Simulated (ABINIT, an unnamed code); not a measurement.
# Converging GW for SiC (Moissanite) in ABINIT

Aim: raise bands and screening cutoff together for SiC (Moissanite) and follow gap and time.

Program: ABINIT 10.8.3. Level of theory: PBE and many-body steps on it, plane waves. Results are calculated unless marked as measured.

## Step 1: Set-up

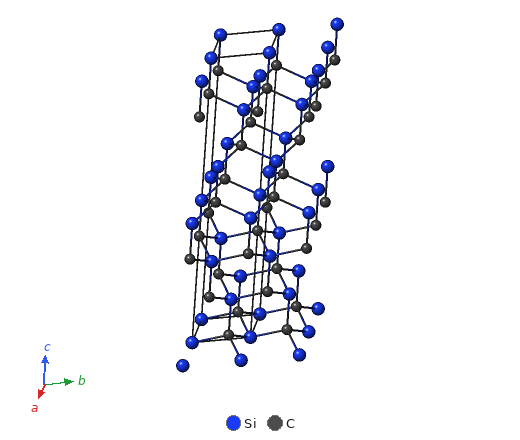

Start, viewed slightly off an axis; silicon blue, carbon dark grey. 2×2×1 cells are drawn. Bonds to atoms that aren't drawn are left out. Some periodic images of atoms are drawn too.

The cell and positions come from the Crystallography Open Database and are kept as given unless a step says otherwise.

## Step 2: Empty states on the mesh, 6×6×1 mesh, 653 bands

This step: ABINIT 10.8.3; DFT, PBE, plane waves, norm-conserving pseudopotentials.

The sums over transitions need many empty states on a uniform mesh; this step solves for them.

File run.abi:

```
acell 3*1.0 Angstrom
rprim 
  3.081000000023 -0.000000000005 0.000000000000
  -1.540500000007 2.668224269083 0.000000000000
  0.000000000000 0.000000000000 15.124800000000
ntypat 2
znucl 14 6
natom 12
typat 1 1 1 1 1 1 2 2 2 2 2 2
xred 
  0.000000000000 0.000000000000 0.000000000000
  0.000000000000 0.000000000000 0.500000000000
  0.333333333333 0.666666666667 0.166400000000
  0.666666666667 0.333333333333 0.666400000000
  0.666666666667 0.333333333333 0.332900000000
  0.333333333333 0.666666666667 0.832900000000
  0.333333333333 0.666666666667 0.041200000000
  0.666666666667 0.333333333333 0.541200000000
  0.666666666667 0.333333333333 0.208000000000
  0.333333333333 0.666666666667 0.708000000000
  0.000000000000 0.000000000000 0.374600000000
  0.000000000000 0.000000000000 0.874600000000
pp_dirpath "pseudos"
pseudos "Si.upf, C.upf"
ecut 37
ngkpt 6 6 1
nshiftk 1
shiftk 0 0 0
kptopt 1
chksymbreak 0
iscf -2
irdden 1
istwfk *1
nband 653
nbdbuf 58
tolwfr 1e-09
nstep 60
prtvol 0
indata_prefix "in"
outdata_prefix "out"
tmpdata_prefix "tmp"
```

Launch:

```
OMP_NUM_THREADS=1 mpirun -n 8 abinit run.abi > log
```

Numbers of over 12 decimals in the logs are rounded to 6 here.

Log:

```text
.Version 10.8.3 of ABINIT. v10.8.2 released Aug 2026.

 Symmetries : space group P6_3 m c (#186); Bravais hP (primitive hexag.)
[... echo of the input left out ...]
== DATASET  1 ==================================================================
-   mpi_nproc: 8, omp_nthreads: 1 (-1 if OMP is not activated)
-    --> not optimal distribution: autoparal keyword recommended in input file <--

--- !DatasetInfo
iteration_state: {dtset: 1, }
dimensions: {natom: 12, nkpt: 7, mband: 653, nsppol: 1, nspinor: 1, nspden: 1, mpw: 9084, }
cutoff_energies: {ecut:  37.0, pawecutdg:  -1.0, }
[...]
5.76939    5.76939    5.77854    5.77854    5.82514    5.82712    5.82713    5.84845
   5.84847    5.85852    5.86101    5.88418    5.88475    5.90784    5.91004    5.91216
   5.91672    5.94570    5.95642    5.96160    5.96568
 prteigrs : prtvol=0 or 1, do not print more k-points.

== END DATASET(S) ==============================================================
================================================================================

 -outvars: echo values of variables after computation  --------
            nband         653
             nkpt           7
          spgroup         186
 [... the other variables as echoed above ...]

 Calculation completed.
```

It took 9 min on 8 MPI ranks of Arm Neoverse V2, shared host; peak memory 1.7 GiB; 72 min of CPU time.

Numbers from this step:

```yaml
gap: 2.017 eV
k_of_the_valence_top: 0, 0, 0
k_of_the_conduction_bottom: 0.5, 0, 0
least_direct_gap: 3.123 eV
k_points_computed: 7
lowest_point_of_the_top_converged_band_above_the_valence_top: 144.1210 eV
```

On this mesh the gap is 2.017 eV.

The density comes from a self-consistent run that is not shown.

## Step 3: Screening, 6×6×1 mesh, 95 bands, screening to 76.2 eV

The RPA dielectric matrix is built and inverted for each q.

This step: RPA screening on PBE, plane waves, norm-conserving pseudopotentials.

Changes to run.abi since step 2:

```diff
@@ -30,10 +30,11 @@
 chksymbreak 0
-iscf -2
-irdden 1
 istwfk *1
-nband 653
-nbdbuf 58
-tolwfr 1e-09
-nstep 60
-prtvol 0
+occopt 1
+irdwfk 1
+optdriver 3
+nband 95
+ecuteps 2.8
+inclvkb 2
+awtr 1
+symchi 1
 indata_prefix "in"
```

Log:

```text
.Version 10.8.3 of ABINIT. v10.8.2 released Aug 2026.

 Symmetries : space group P6_3 m c (#186); Bravais hP (primitive hexag.)
[... echo of the input left out ...]
== DATASET  1 ==================================================================
-   mpi_nproc: 8, omp_nthreads: 1 (-1 if OMP is not activated)

--- !DatasetInfo
iteration_state: {dtset: 1, }
dimensions: {natom: 12, nkpt: 7, mband: 95, nsppol: 1, nspinor: 1, nspden: 1, mpw: 9084, }
cutoff_energies: {ecut:  37.0, pawecutdg:  -1.0, }
electrons: {nelect:   4.80000000E+01, charge:   0.00000000E+00, occopt:   1.00000000E+00, tsmear:   1.00000000E-02, }

 SCREENING: Calculation of the susceptibility and dielectric matrices

 Based on a program developped by R.W. Godby, V. Olevano, G. Onida, and L. Reining.
 Incorporated in ABINIT by V. Olevano, G.-M. Rignanese, and M. Torrent.
.Using double precision arithmetic ; gwpc =  8

[... cell and pseudopotentials left out ...]
--------------------------------------------------------------------------------

 ==== K-mesh for the wavefunctions ====
 Number of points in the irreducible wedge :     7
[... list of points left out ...]
 Together with 12 symmetry operations and time-reversal symmetry
 yields    36 points in the full Brillouin Zone.

 ==== Q-mesh for the screening function ====
 Number of points in the irreducible wedge :     7
[... list of points left out ...]
 Together with 12 symmetry operations and time-reversal symmetry
 yields    36 points in the full Brillouin Zone.

 setmesh: FFT mesh size selected  =    18x   18x  100
          total number of points  =        32400

 vcoul_init : cutoff-mode = AUXILIARY_FUNCTION
 q-points for optical limit:   1
     1)      0.000010    0.000020    0.000030

- screening: taking advantage of time-reversal symmetry
- Maximum band index for partially occupied states nbvw = 24
- Remaining bands to be divided among processors   nbcw = 71
- Number of bands treated by each node ~8

 Number of electrons calculated from density =   48.0000; Expected =   48.0000
 average of density, n =  0.057206
 r_s =    1.6100
 omega_plasma =   23.0715 [eV]

 calculating chi0 at frequencies [eV] :
  1    0.000000E+00    0.000000E+00
  2    0.000000E+00    2.307151E+01

--------------------------------------------------------------------------------
  q-point number  1        q = ( 0.000000, 0.000000, 0.000000) [r.l.u.]
--------------------------------------------------------------------------------
[... chi0 elements left out ...]
 For q-point:  0.000010 0.000020 0.000030
  dielectric constant =   7.1053
  dielectric constant without local fields =   7.6039

  Average fulfillment of the sum rule on Im[epsilon] for q-point    1 :     71.58  [%]
[... wings left out ...]
  q-point number  2        q = ( 0.166667, 0.000000, 0.000000) [r.l.u.]
--------------------------------------------------------------------------------
[... chi0 elements left out ...]
  Average fulfillment of the sum rule on Im[epsilon] for q-point    2 :     71.72  [%]

 [... 5 further q-points ...]
```

Run time: 38 s. Hardware: 8 MPI ranks; peak memory 2.7 GiB.

Numbers from this step:

* ε∞ with local fields, on this mesh, along the program's q direction: 7.105
* the same without local fields: 7.604
* plasma frequency: 23.07 eV
* plane waves in the screening matrix: 189

Local fields lower ε∞ by 7 %. On a Γ-centred mesh this coarse the value itself is usually too large, while a short band sum pulls it down.

## Step 4: 95 bands, 76.2 eV

The self-energy is evaluated for the states that the input lists, and the levels follow from it, in one-shot runs by the linearised quasiparticle equation.

This step: G0W0 on PBE, plane waves, norm-conserving pseudopotentials.

Changes to run.abi since step 3:

```diff
@@ -33,8 +33,17 @@
 irdwfk 1
-optdriver 3
+optdriver 4
 nband 95
+gwcalctyp 0
+ecutsigx 37
+symsigma 1
+nkptgw 2
+kptgw 
+  0.0000000000 0.0000000000 0.0000000000
+  0.5000000000 0.0000000000 0.0000000000
+bdgw 
+  23 26
+  23 26
 ecuteps 2.8
-inclvkb 2
-awtr 1
-symchi 1
+irdscr 1
+ppmodel 1
 indata_prefix "in"
```

Log:

```text
.Version 10.8.3 of ABINIT. v10.8.2 released Aug 2026.

 Symmetries : space group P6_3 m c (#186); Bravais hP (primitive hexag.)
[... echo of the input left out ...]
== DATASET  1 ==================================================================
-   mpi_nproc: 8, omp_nthreads: 1 (-1 if OMP is not activated)

--- !DatasetInfo
iteration_state: {dtset: 1, }
dimensions: {natom: 12, nkpt: 7, mband: 95, nsppol: 1, nspinor: 1, nspden: 1, mpw: 9084, }
cutoff_energies: {ecut:  37.0, pawecutdg:  -1.0, }
electrons: {nelect:   4.80000000E+01, charge:   0.00000000E+00, occopt:   1.00000000E+00, tsmear:   1.00000000E-02, }

 SIGMA: Calculation of the GW corrections

 Based on a program developped by R.W. Godby, V. Olevano, G. Onida, and L. Reining.
 Incorporated in ABINIT by V. Olevano, G.-M. Rignanese, and M. Torrent.
.Using double precision arithmetic ; gwpc =  8

[... cell and pseudopotentials left out ...]
--------------------------------------------------------------------------------

 ==== K-mesh for the wavefunctions ====
 Number of points in the irreducible wedge :     7
[... list of points left out ...]
 Together with 12 symmetry operations and time-reversal symmetry
 yields    36 points in the full Brillouin Zone.

 ==== Q-mesh for screening function ====
 Number of points in the irreducible wedge :     7
[... list of points left out ...]
 Together with 12 symmetry operations and time-reversal symmetry
 yields    36 points in the full Brillouin Zone.

 vcoul_init : cutoff-mode = AUXILIARY_FUNCTION
 q-points for optical limit:   1
     1)      0.000010    0.000020    0.000030
 setmesh: FFT mesh size selected  =    27x   27x  160
          total number of points  =       116640

 Number of electrons calculated from density =   48.0000; Expected =   48.0000
 average of density, n =  0.057206
 r_s =    1.6100
 omega_plasma =   23.0715 [eV]

 === KS Band Gaps ===
  >>>> For spin  1
   Minimum direct gap =   3.1231 [eV], located at k-point      :   0.5000  0.0000  0.0000
   Fundamental gap    =   2.0167 [eV], Top of valence bands at :   0.0000  0.0000  0.0000
                                       Bottom of conduction at :   0.5000  0.0000  0.0000
 SIGMA fundamental parameters:
 PLASMON POLE MODEL  1
 number of plane-waves for SigmaX                 8941
 number of plane-waves for SigmaC and W            189
 number of plane-waves for wavefunctions          8941
 number of bands                                    95
 number of independent spin polarizations            1
 number of spinorial components                      1
 number of k-points in IBZ                           7
 number of q-points in IBZ                           7
 number of symmetry operations                      12
 number of k-points in BZ                           36
 number of q-points in BZ                           36
 number of frequencies for dSigma/dE                 9
 frequency step for dSigma/dE [eV]                0.25
 number of omega for Sigma on real axis              0
 max omega for Sigma on real axis  [eV]           0.00
 zcut for avoiding poles [eV]                     0.10

 EPSILON^-1 parameters (SCR file):
 dimension of the eps^-1 matrix on file            189
 dimension of the eps^-1 matrix used               189
 number of plane-waves for wavefunctions          8941
 number of bands                                    95
 number of q-points in IBZ                           7
 number of frequencies                               2
 number of real frequencies                          1
 number of imag frequencies                          1

 matrix elements of self-energy operator (all in [eV])

 Perturbative Calculation

--- !SelfEnergy_ee
iteration_state: {dtset: 1, }
kpoint     : [   0.000,    0.000,    0.000, ]
spin       : 1
KS_gap     :    5.164
QP_gap     :    5.931
Delta_QP_KS:    0.767
data: !SigmaeeData |
     Band     E0 <VxcDFT>   SigX SigC(E0)      Z dSigC/dE  Sig(E)    E-E0       E
       23   6.871 -14.954 -17.604   3.046   0.802  -0.247 -14.636   0.318   7.189
       24   6.871 -14.954 -17.604   3.046   0.802  -0.247 -14.636   0.318   7.189
       25  12.036 -12.147  -6.933  -3.883   0.815  -0.227 -11.063   1.085  13.120
       26  12.207 -12.097  -6.845  -3.928   0.814  -0.229 -11.020   1.077  13.284

--- !SelfEnergy_ee
iteration_state: {dtset: 1, }
kpoint     : [   0.500,    0.000,    0.000, ]
spin       : 1
KS_gap     :    3.123
QP_gap     :    3.819
Delta_QP_KS:    0.696
data: !SigmaeeData |
     Band     E0 <VxcDFT>   SigX SigC(E0)      Z dSigC/dE  Sig(E)    E-E0       E
       23   5.209 -13.906 -16.983   3.107   0.798  -0.253 -13.882   0.023   5.232
       24   5.765 -14.499 -17.613   3.263   0.798  -0.254 -14.380   0.119   5.884
       25   8.888 -10.928  -6.753  -3.186   0.823  -0.214 -10.114   0.815   9.703
       26   9.078 -10.777  -6.493  -3.296   0.824  -0.213  -9.962   0.815   9.893

== END DATASET(S) ==============================================================
================================================================================

 -outvars: echo values of variables after computation  --------
           etotal      0.0000000000E+00
            nband          95
             nkpt           7
          spgroup         186
 [... the other variables as echoed above ...]

 Calculation completed.
```

Wall time 6.3 s (8 MPI ranks); peak memory 1.4 GiB.

This step gave:

```
G0W0 gap on the points computed              : 2.514 eV
starting gap on the mesh                     : 2.017 eV
k of the valence top                         : 0, 0, 0
k of the conduction bottom                   : 0.5, 0, 0
Z at the valence top                         : 0.802
Z at the conduction bottom                   : 0.823
least direct G0W0 gap on the computed points : 3.819 eV
```

The gap on the mesh goes from 2.02 eV to 2.51 eV, a correction of +0.50 eV.

## Step 5: Screening, 6×6×1 mesh, 257 bands, screening to 141.5 eV

This step: RPA screening on PBE, plane waves, norm-conserving pseudopotentials.

Changes to run.abi since step 4:

```diff
@@ -33,17 +33,8 @@
 irdwfk 1
-optdriver 4
-nband 95
-gwcalctyp 0
-ecutsigx 37
-symsigma 1
-nkptgw 2
-kptgw 
-  0.0000000000 0.0000000000 0.0000000000
-  0.5000000000 0.0000000000 0.0000000000
-bdgw 
-  23 26
-  23 26
-ecuteps 2.8
-irdscr 1
-ppmodel 1
+optdriver 3
+nband 257
+ecuteps 5.2
+inclvkb 2
+awtr 1
+symchi 1
 indata_prefix "in"
```

Log:

```text
.Version 10.8.3 of ABINIT. v10.8.2 released Aug 2026.

 Symmetries : space group P6_3 m c (#186); Bravais hP (primitive hexag.)
[... echo of the input left out ...]
== DATASET  1 ==================================================================
-   mpi_nproc: 8, omp_nthreads: 1 (-1 if OMP is not activated)

--- !DatasetInfo
iteration_state: {dtset: 1, }
dimensions: {natom: 12, nkpt: 7, mband: 257, nsppol: 1, nspinor: 1, nspden: 1, mpw: 9084, }
cutoff_energies: {ecut:  37.0, pawecutdg:  -1.0, }
electrons: {nelect:   4.80000000E+01, charge:   0.00000000E+00, occopt:   1.00000000E+00, tsmear:   1.00000000E-02, }

 SCREENING: Calculation of the susceptibility and dielectric matrices

 Based on a program developped by R.W. Godby, V. Olevano, G. Onida, and L. Reining.
 Incorporated in ABINIT by V. Olevano, G.-M. Rignanese, and M. Torrent.
.Using double precision arithmetic ; gwpc =  8

[... cell and pseudopotentials left out ...]
--------------------------------------------------------------------------------

 ==== K-mesh for the wavefunctions ====
 Number of points in the irreducible wedge :     7
[... list of points left out ...]
 Together with 12 symmetry operations and time-reversal symmetry
 yields    36 points in the full Brillouin Zone.

 ==== Q-mesh for the screening function ====
 Number of points in the irreducible wedge :     7
[... list of points left out ...]
 Together with 12 symmetry operations and time-reversal symmetry
 yields    36 points in the full Brillouin Zone.

 setmesh: FFT mesh size selected  =    20x   20x  108
          total number of points  =        43200

 vcoul_init : cutoff-mode = AUXILIARY_FUNCTION
 q-points for optical limit:   1
     1)      0.000010    0.000020    0.000030

- screening: taking advantage of time-reversal symmetry
- Maximum band index for partially occupied states nbvw = 24
- Remaining bands to be divided among processors   nbcw = 233
- Number of bands treated by each node ~29

 Number of electrons calculated from density =   48.0000; Expected =   48.0000
 average of density, n =  0.057206
 r_s =    1.6100
 omega_plasma =   23.0715 [eV]

 calculating chi0 at frequencies [eV] :
  1    0.000000E+00    0.000000E+00
  2    0.000000E+00    2.307151E+01

--------------------------------------------------------------------------------
  q-point number  1        q = ( 0.000000, 0.000000, 0.000000) [r.l.u.]
--------------------------------------------------------------------------------
[... chi0 elements left out ...]
 For q-point:  0.000010 0.000020 0.000030
  dielectric constant =   6.9781
  dielectric constant without local fields =   7.6263

  Average fulfillment of the sum rule on Im[epsilon] for q-point    1 :     88.33  [%]
[... wings left out ...]
  q-point number  2        q = ( 0.166667, 0.000000, 0.000000) [r.l.u.]
--------------------------------------------------------------------------------
[... chi0 elements left out ...]
  Average fulfillment of the sum rule on Im[epsilon] for q-point    2 :     88.44  [%]

 [... 5 further q-points ...]
```

Run time: 2.8 min. Hardware: 8 MPI ranks; peak memory 4 GiB; 22 min of CPU time.

This step gave:

```yaml
eps_infinity_with_local_fields_on_this_mesh_along_the_program_s_q_direction: 6.978
the_same_without_local_fields: 7.626
plasma_frequency: 23.07 eV
plane_waves_in_the_screening_matrix: 431
```

(Continued in part 2 of 2.)

[Paths, hosts, dates, memory and timing lines, banners, echoed tables and standing remarks are left out of the program output.]

[Logs are printed without paths, hosts, clocks, repeated set-up lines and the standing remarks that a program may print on its own settings, such as how far it seeks lower states.]

[Runs of the session that timed out or met a known fault of the program may be left out.]

[Hosts, paths, dates, database ids (printed as entryN), source tags and the programs' standing remarks are cut or masked in the printed files.]

[G0W0 gaps are taken among the corrected bands and points alone; a level outside them can change the order at an edge.]

[Where the unnamed code stands beside ABINIT at settings called matched, ABINIT's density can come from a denser mesh and the files from another edition; pairs whose starting gaps differed by over 0.03 eV were left out, so agreement reads better than it is.]
